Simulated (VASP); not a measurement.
# LaAsRuO with LDA: from relaxation to properties, part 3 of 8

Wanted: the relaxed cell of LaAsRuO and its properties. The start is a computed cell from the Materials Project.

VASP 6.6.1; LDA, no spin polarisation; plane waves and PAW (La, As, Ru_pv, O).

Still holding for the runs below: This run has no spin polarisation, although Ru can carry a moment.

So far. Step 3 (Second relaxation): It ends with a largest force of 0.006 eV/Å and a pressure of -0.06 GPa. The volume moved by under 0.01 %: the run met its threshold at the first step. Step 4 (Density, ELF and potential (LDA)): In this run the pressure is -0.06 GPa, small enough to go on.

## (5) Bands along the symmetry lines (LDA)

Levels along the symmetry lines show where the bands peak and cross; KPOINTS_OPT computes them in the converged potential.

Input file INCAR:

```
SYSTEM = LaAsRuO
PREC = Accurate
ENCUT = 520
EDIFF = 1E-06
NELM = 100
ISMEAR = 0
SIGMA = 0.05
LREAL = .FALSE.
ALGO = Normal
GGA = CA
NBANDS = 56
LASPH = .TRUE.
LORBIT = 11
LWAVE = .FALSE.
LCHARG = .FALSE.
KPAR = 4
```

Input file POSCAR:

```
LaAsRuO
1.0
    4.0805177446      0.0000000000      0.0000000000
    0.0000000000      4.0805177446      0.0000000000
    0.0000000000      0.0000000000      8.7125498429
La As Ru O
2 2 2 2
Direct
    0.0000000000      0.5000000000      0.7903688671
    0.5000000000      0.0000000000      0.2096311329
    0.0000000000      0.5000000000      0.4321408285
    0.5000000000      0.0000000000      0.5678591715
    0.0000000000      0.0000000000      0.0000000000
    0.5000000000      0.5000000000      0.0000000000
    0.0000000000      0.0000000000      0.5000000000
    0.5000000000      0.5000000000      0.5000000000
```

Input file KPOINTS:

```
Automatic mesh
0
Gamma
6 6 3
0 0 0
```

Input file KPOINTS_OPT:

```
Line mode
12
Line-mode
Reciprocal
  0.00000000   0.00000000   0.00000000 GAMMA
  0.00000000   0.50000000   0.00000000 X

  0.00000000   0.50000000   0.00000000 X
  0.50000000   0.50000000   0.00000000 M

  0.50000000   0.50000000   0.00000000 M
  0.00000000   0.00000000   0.00000000 GAMMA

  0.00000000   0.00000000   0.00000000 GAMMA
  0.00000000   0.00000000   0.50000000 Z

  0.00000000   0.00000000   0.50000000 Z
  0.00000000   0.50000000   0.50000000 R

  0.00000000   0.50000000   0.50000000 R
  0.50000000   0.50000000   0.50000000 A

  0.50000000   0.50000000   0.50000000 A
  0.00000000   0.00000000   0.50000000 Z

  0.00000000   0.50000000   0.00000000 X
  0.00000000   0.50000000   0.50000000 R

  0.50000000   0.50000000   0.00000000 M
  0.50000000   0.50000000   0.50000000 A
```

The projector-augmented-wave data sets are La, As, Ru_pv and O (LDA family, release 64).

On the command line:

```
$ mpirun -np 4 vasp_std
```

The program printed:

```text
[... set-up lines as in an earlier step ...]
 entering main loop
       N       E                     dE             d eps       ncg     rms          rms(c)
DAV:   1     0.803954134920E+03    0.80395E+03   -0.30876E+04  2808   0.188E+03
DAV:   2     0.867804289014E+02   -0.71717E+03   -0.64659E+03  2520   0.415E+02
DAV:   3    -0.457109265424E+02   -0.13249E+03   -0.11709E+03  2944   0.164E+02
DAV:   4    -0.608072729053E+02   -0.15096E+02   -0.14417E+02  3888   0.504E+01
DAV:   5    -0.616410231772E+02   -0.83375E+00   -0.82964E+00  4288   0.126E+01    0.154E+01
DAV:   6    -0.583680305807E+02    0.32730E+01   -0.69557E+01  3504   0.157E+01    0.138E+01
DAV:   7    -0.572553064995E+02    0.11127E+01   -0.26697E+01  3720   0.190E+01    0.818E+00
DAV:   8    -0.562636314481E+02    0.99168E+00   -0.75329E+00  3936   0.989E+00    0.321E+00
DAV:   9    -0.562272879747E+02    0.36343E-01   -0.62116E-01  3680   0.301E+00    0.125E+00
DAV:  10    -0.562109841035E+02    0.16304E-01   -0.10616E-01  3936   0.184E+00    0.316E-01
DAV:  11    -0.562112198480E+02   -0.23574E-03   -0.11116E-02  3688   0.423E-01    0.200E-01
DAV:  12    -0.562109853325E+02    0.23452E-03   -0.15047E-03  4040   0.184E-01    0.516E-02
DAV:  13    -0.562109934686E+02   -0.81361E-05   -0.29136E-04  3864   0.712E-02    0.190E-02
DAV:  14    -0.562109929141E+02    0.55458E-06   -0.28174E-05  3944   0.251E-02    0.798E-03
DAV:  15    -0.562109930084E+02   -0.94346E-07   -0.27721E-06  2584   0.108E-02
   1 F= -.56210993E+02 E0= -.56207876E+02  d E =-.623326E-02
 Start KPOINTS_OPT (optional k-point list driver)
k-point batch [1-20\108]
       N       E                     dE             ncg
DAV:   1     0.872969472188E+04   -0.18068E+05     2776
DAV:   2    -0.596239479275E+04   -0.14692E+05     2456
DAV:   3    -0.858505698255E+04   -0.26227E+04     3000
DAV:   4    -0.886767253935E+04   -0.28262E+03     3960
DAV:   5    -0.888700106864E+04   -0.19329E+02     4272
DAV:   6    -0.888808116082E+04   -0.10801E+01     3944
DAV:   7    -0.888815315872E+04   -0.71998E-01     4200
DAV:   8    -0.888815848859E+04   -0.53299E-02     3976
DAV:   9    -0.888815886632E+04   -0.37772E-03     4136
DAV:  10    -0.888815889760E+04   -0.31286E-04     3440
DAV:  11    -0.888815889975E+04   -0.21469E-05     2472
DAV:  12    -0.888815889996E+04   -0.21086E-06     2096
[...]
k-point batch [101-108\108]
       N       E                     dE             ncg
DAV:   1     0.282001308041E+05   -0.16124E+05     1088
DAV:   2     0.222688991105E+05   -0.59312E+04     1016
DAV:   3     0.212389158485E+05   -0.10300E+04     1216
DAV:   4     0.211318503676E+05   -0.10707E+03     1576
DAV:   5     0.211254303890E+05   -0.64200E+01     1704
DAV:   6     0.211250335522E+05   -0.39684E+00     1648
DAV:   7     0.211250082988E+05   -0.25253E-01     1664
DAV:   8     0.211250057408E+05   -0.25580E-02     1600
DAV:   9     0.211250055779E+05   -0.16292E-03     1592
DAV:  10     0.211250055574E+05   -0.20472E-04     1408
DAV:  11     0.211250055560E+05   -0.13714E-05     1088
DAV:  12     0.211250055558E+05   -0.18370E-06     1008
```

Elapsed: 2.3 min, on 4 MPI ranks of Intel Xeon 6975P-C (Granite Rapids), shared host; peak memory 1.6 GiB; 7.3 min of CPU time.

Parts of OUTCAR (step 5):

```text
   k-points           NKPTS =     20   k-points in BZ     NKDIM =     20   number of bands    NBANDS=     56

   NELECT =      72.0000    total number of electrons

 E-fermi :   8.2776

 k-point     1 :       0.0000    0.0000    0.0000
  band No.  band energies     occupation
    ...
     31       6.3082      2.00000
     32       7.2617      2.00000
     33       7.8435      2.00000
     34       7.8575      2.00000
     35       7.8575      2.00000
     36       8.6336      0.00000
     37       9.7308      0.00000
     38      10.0571      0.00000
     39      10.0571      0.00000
     40      10.3050      0.00000
    ...

  Total       -0.0495767     -0.0495767     -0.0642240      0.0000000      0.0000000      0.0000000
  in kB       -0.5475358     -0.5475358     -0.7093039      0.0000000      0.0000000      0.0000000
  external PRESSURE =      -0.6014585 kB  Pullay stress =       0.0000000 kB

 POSITION                                       TOTAL-FORCE (eV/Angst)
 -----------------------------------------------------------------------------------
      0.00000      2.04026      6.88613         0.000000     -0.000000     -0.006492
      2.04026      0.00000      1.82642         0.000000     -0.000000      0.006492
      0.00000      2.04026      3.76505         0.000000      0.000000     -0.006210
      2.04026      0.00000      4.94750         0.000000     -0.000000      0.006210
      0.00000      0.00000      0.00000         0.000000     -0.000000     -0.000000
      2.04026      2.04026      0.00000         0.000000      0.000000     -0.000000
      0.00000      0.00000      4.35627         0.000000      0.000000     -0.000000
      2.04026      2.04026      4.35627         0.000000     -0.000000     -0.000000
 -----------------------------------------------------------------------------------
    total drift:                                0.000000      0.000000      0.000000

  FREE ENERGIE OF THE ION-ELECTRON SYSTEM (eV)
  ---------------------------------------------------
  free  energy   TOTEN  =       -56.2109930084 eV

  energy  without entropy=      -56.2047597465  energy(sigma->0) =      -56.20787638

[... 8 parts as in an earlier step ...]

[... 8 further parts left out ...]
```

Spin-orbit coupling is off here; with elements this heavy it splits and shifts levels by tenths of an eV or more.

This step gave:

| Quantity | Value |
| --- | --- |
| bands | 56 |
| pressure | -0.06015 GPa |

The electronic bands at the labelled points (eV, zero at the Fermi level; # counts the bands kept):

```csv
point,#16,#17,#18,#19,#20,#21,#22,#23
Γ,-0.43,-0.42,-0.42,0.36,1.45,1.78,1.78,2.03
X,-0.99,-0.99,-0.55,-0.55,0.01,0.01,1.18,1.18
M,-0.38,-0.38,-0.17,-0.17,0.76,0.76,1.44,1.44
Γ,-0.43,-0.42,-0.42,0.36,1.45,1.78,1.78,2.03
Z,-0.55,-0.55,0.22,0.56,1.17,1.77,1.77,1.97
R,-1.06,-1.06,-0.44,-0.44,0.07,0.07,1.61,1.61
A,-0.38,-0.38,-0.20,-0.20,0.49,0.49,2.43,2.43
Z,-0.55,-0.55,0.22,0.56,1.17,1.77,1.77,1.97
jump to X,-0.99,-0.99,-0.55,-0.55,0.01,0.01,1.18,1.18
R,-1.06,-1.06,-0.44,-0.44,0.07,0.07,1.61,1.61
jump to M,-0.38,-0.38,-0.17,-0.17,0.76,0.76,1.44,1.44
A,-0.38,-0.38,-0.20,-0.20,0.49,0.49,2.43,2.43
```

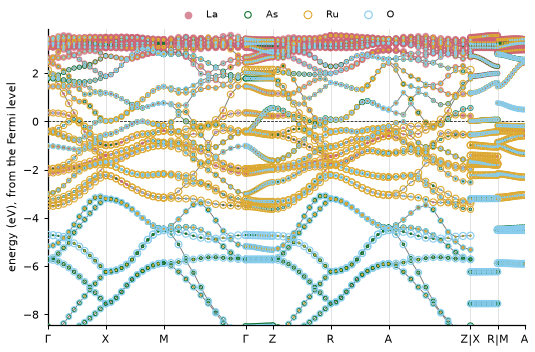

Electronic bands along the path; dots are coloured as in the legend, and their area grows with the weight.

There is no gap at this level.

## (6) Density of states (LDA)

A density of states needs more k-points than a total energy; ISMEAR = -5 takes tetrahedra, and LORBIT projects the states on the PAW spheres. The mesh is finer than in the run before.

Changes to INCAR since step 5:

```diff
@@ -5,3 +5,3 @@
 NELM = 100
-ISMEAR = 0
+ISMEAR = -5
 SIGMA = 0.05
@@ -16 +16,2 @@
 KPAR = 4
+NEDOS = 2001
```

POSCAR is that of step 5.

Input file KPOINTS:

```
Automatic mesh
0
Gamma
8 8 4
0 0 0
```

On the command line:

```
$ mpirun -np 4 vasp_std
```

The program printed:

```text
[... set-up lines as in an earlier step ...]
 entering main loop
       N       E                     dE             d eps       ncg     rms          rms(c)
DAV:   1     0.805001495627E+03    0.80500E+03   -0.30846E+04  6344   0.187E+03
DAV:   2     0.845970740709E+02   -0.72040E+03   -0.65136E+03  5744   0.411E+02
DAV:   3    -0.458162409651E+02   -0.13041E+03   -0.11448E+03  6616   0.164E+02
DAV:   4    -0.608029680465E+02   -0.14987E+02   -0.14446E+02  8752   0.503E+01
DAV:   5    -0.616551358910E+02   -0.85217E+00   -0.84951E+00  9544   0.130E+01    0.154E+01
DAV:   6    -0.584142139388E+02    0.32409E+01   -0.72056E+01  7912   0.158E+01    0.137E+01
DAV:   7    -0.571969014283E+02    0.12173E+01   -0.27293E+01  8384   0.193E+01    0.815E+00
DAV:   8    -0.562724950971E+02    0.92441E+00   -0.74179E+00  8984   0.987E+00    0.337E+00
DAV:   9    -0.562175519228E+02    0.54943E-01   -0.78024E-01  8408   0.308E+00    0.129E+00
DAV:  10    -0.561988053190E+02    0.18747E-01   -0.10564E-01  8752   0.177E+00    0.373E-01
DAV:  11    -0.561982131237E+02    0.59220E-03   -0.14954E-02  9056   0.448E-01    0.204E-01
DAV:  12    -0.561981201841E+02    0.92940E-04   -0.12608E-03  8376   0.169E-01    0.540E-02
DAV:  13    -0.561981095870E+02    0.10597E-04   -0.26927E-04  9224   0.768E-02    0.177E-02
DAV:  14    -0.561981114235E+02   -0.18365E-05   -0.17014E-05  8816   0.204E-02    0.902E-03
DAV:  15    -0.561981091338E+02    0.22897E-05   -0.13215E-06  5264   0.713E-03    0.274E-03
DAV:  16    -0.561981084622E+02    0.67164E-06   -0.80582E-07  4392   0.672E-03
   1 F= -.56198108E+02 E0= -.56198108E+02  d E =0.000000E+00
 -----------------------------------------------------------------------------
|                                                                             |
|           W    W    AA    RRRRR   N    N  II  N    N   GGGG   !!!           |
|           W    W   A  A   R    R  NN   N  II  NN   N  G    G  !!!           |
|           W    W  A    A  R    R  N N  N  II  N N  N  G       !!!           |
|           W WW W  AAAAAA  RRRRR   N  N N  II  N  N N  G  GGG   !            |
|           WW  WW  A    A  R   R   N   NN  II  N   NN  G    G                |
|           W    W  A    A  R    R  N    N  II  N    N   GGGG   !!!           |
|                                                                             |
|     Tetrahedron method does not include variations of the Fermi             |
|     occupations, so forces and stress will be inaccurate. We suggest        |
|     using a different smearing scheme ISMEAR = 1 or 2 for metals in         |
|     relaxations.                                                            |
|                                                                             |
 -----------------------------------------------------------------------------
```

The job ended after 72 s (4 MPI ranks; peak memory 1.8 GiB; 3.8 min of CPU time).

Parts of OUTCAR (step 6):

```text
   k-points           NKPTS =     45   k-points in BZ     NKDIM =     45   number of bands    NBANDS=     56

   NELECT =      72.0000    total number of electrons

 E-fermi :   8.2629

 k-point     1 :       0.0000    0.0000    0.0000
  band No.  band energies     occupation
    ...
     31       6.3067      2.00000
     32       7.2649      2.00000
     33       7.8439      2.00000
     34       7.8557      2.00000
     35       7.8557      2.15055
     36       8.6338      0.00000
     37       9.7302      0.00000
     38      10.0574      0.00000
     39      10.0574      0.00000
     40      10.3045      0.00000
    ...

  Total        0.2420666      0.2420666     -0.8613784      0.0000000      0.0000000      0.0000000
  in kB        2.6734349      2.6734349     -9.5132466      0.0000000      0.0000000      0.0000000
  external PRESSURE =      -1.3887923 kB  Pullay stress =       0.0000000 kB

 POSITION                                       TOTAL-FORCE (eV/Angst)
 -----------------------------------------------------------------------------------
      0.00000      2.04026      6.88613        -0.000000     -0.000000      0.063214
      2.04026      0.00000      1.82642         0.000000      0.000000     -0.063214
      0.00000      2.04026      3.76505         0.000000      0.000000      0.084166
      2.04026      0.00000      4.94750         0.000000      0.000000     -0.084166
      0.00000      0.00000      0.00000         0.000000      0.000000      0.000000
      2.04026      2.04026      0.00000        -0.000000     -0.000000      0.000000
      0.00000      0.00000      4.35627         0.000000      0.000000      0.000000
      2.04026      2.04026      4.35627         0.000000     -0.000000      0.000000
 -----------------------------------------------------------------------------------
    total drift:                                0.000000      0.000000      0.000000

  FREE ENERGIE OF THE ION-ELECTRON SYSTEM (eV)
  ---------------------------------------------------
  free  energy   TOTEN  =       -56.1981084622 eV

  energy  without entropy=      -56.1981084622  energy(sigma->0) =      -56.19810846

[... 7 parts as in an earlier step ...]

[... 9 further parts left out ...]
```

On this mesh force components of up to 0.08 eV/Å appear, so the relaxed positions are not converged with the sampling. The DOS at the Fermi level is high for the number of transition-metal atoms. It is one value on this mesh and may be a narrow spike; if it stands, a magnetic instability is possible, which a run without spin can't show. With tetrahedra the forces and stress of a metal are not exact derivatives of the energy.

Numbers from this step:

```
SCF cycles             : 16
irreducible k-points   : 45
free energy (TOTEN)    : -56.1981 eV
Fermi energy           : 8.263 eV
pressure               : -0.1389 GPa
DOS at the Fermi level : 5.744 states/eV/cell
```

The density of states has structure finer than the step of the table below, so its rows give means over 1 eV, whole bins alone (the curve runs from -12.0 to 2.24 eV). Peaks (eV: height): total -1.8: 9.77, -1.2: 12.6, -0.8: 10.7, -0.2: 11.3; Ru d -1.8: 5.56, -1.2: 6.44, -0.8: 5.33, -0.2: 5.95; O p -5.9: 2.11, -5.1: 1.91, -4.8: 1.70, -3.2: 1.45; As p -1.1: 0.655, -0.8: 0.755, -0.2: 0.929, 1.3: 0.732; La f -0.2: 0.470, 1.6: 0.542.

States under -12.0 eV and over 2.2 eV are left out. Density of states against energy, zero at the Fermi level; means over each step; values in states/eV/cell:

```csv
energy (eV),total,Ru d,O p,As p,La f,As s
-11,1.41,6.5e-4,0.181,0.0167,6.9e-4,0.684
-10,0.432,1.3e-4,0.0490,0.00639,0,0.198
-9,0.453,1.7e-4,0.119,0.0496,1.7e-4,0.0930
-8,1.32,8.9e-4,0.505,0.208,6.7e-4,0.0466
-7,1.82,0.00271,0.764,0.249,6.9e-4,0.0376
-6,2.81,0.00515,1.40,0.302,0.00184,0.0227
-5,2.55,0.0163,1.38,0.134,0.00265,0.0686
-4,2.52,0.120,0.813,0.262,0.00702,0.220
-3,4.95,2.24,0.434,0.0829,0.0716,0.114
-2,6.86,3.64,0.233,0.112,0.125,0.0845
-1,8.76,4.48,0.244,0.523,0.251,0.0389
0,6.04,2.77,0.264,0.546,0.231,0.0614
1,4.72,0.676,0.367,0.432,0.251,0.0714
```

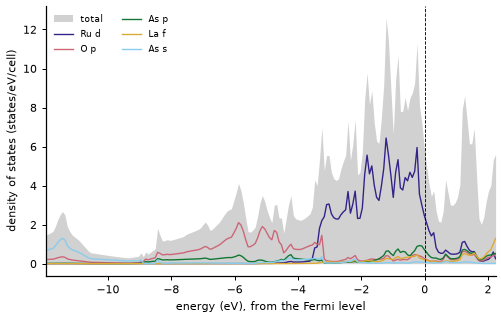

Density of states against energy.

Force by atom:

```csv
atom,x (eV/Å),y (eV/Å),z (eV/Å),size
La1,0.0000,0.0000,0.0632,0.0632
La2,0.0000,0.0000,-0.0632,0.0632
As3,0.0000,0.0000,0.0842,0.0842
As4,0.0000,0.0000,-0.0842,0.0842
Ru5,0.0000,0.0000,0.0000,0.0000
Ru6,0.0000,0.0000,0.0000,0.0000
O7,0.0000,0.0000,0.0000,0.0000
O8,0.0000,0.0000,0.0000,0.0000
```

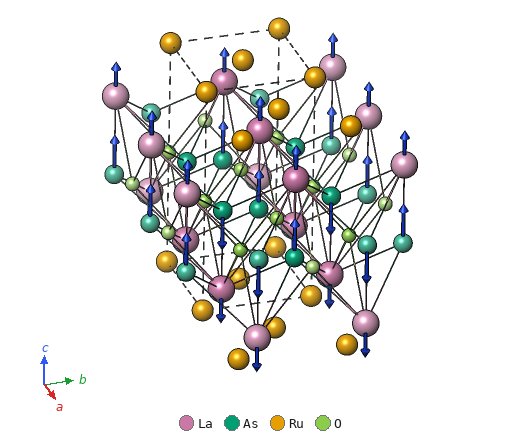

Force as arrows, the longest 0.0842 eV/Å. 2×1×1 cells are drawn. Some periodic images of atoms are drawn too.

The finer mesh and the other smearing move the Fermi level by -0.01 eV from the 6×6×3 run, a small shift, which tests the Fermi level alone. Of the states within 0.3 eV of the Fermi level, the largest shares in the PAW spheres are Ru d 45 % and As p 10 %. The rest lies in smaller channels or between the spheres.

(Continued in part 4 of 8.)

[Lines on the potential files, build, host, timing and source positions are cut from VASP's logs without a mark.]

[Logs are printed without paths, hosts, clocks, repeated set-up lines and the standing remarks that a program may print on its own settings, such as how far it seeks lower states.]

[Hosts, paths, dates, database ids (printed as entryN), source tags and the programs' standing remarks are cut or masked in the printed files.]

[A measured line is paired with the nearest computed mode of its activity, which favours agreement.]

[In band tables of VASP the shares of atoms and orbitals are scaled to a sum of 1 inside the atoms' spheres.]
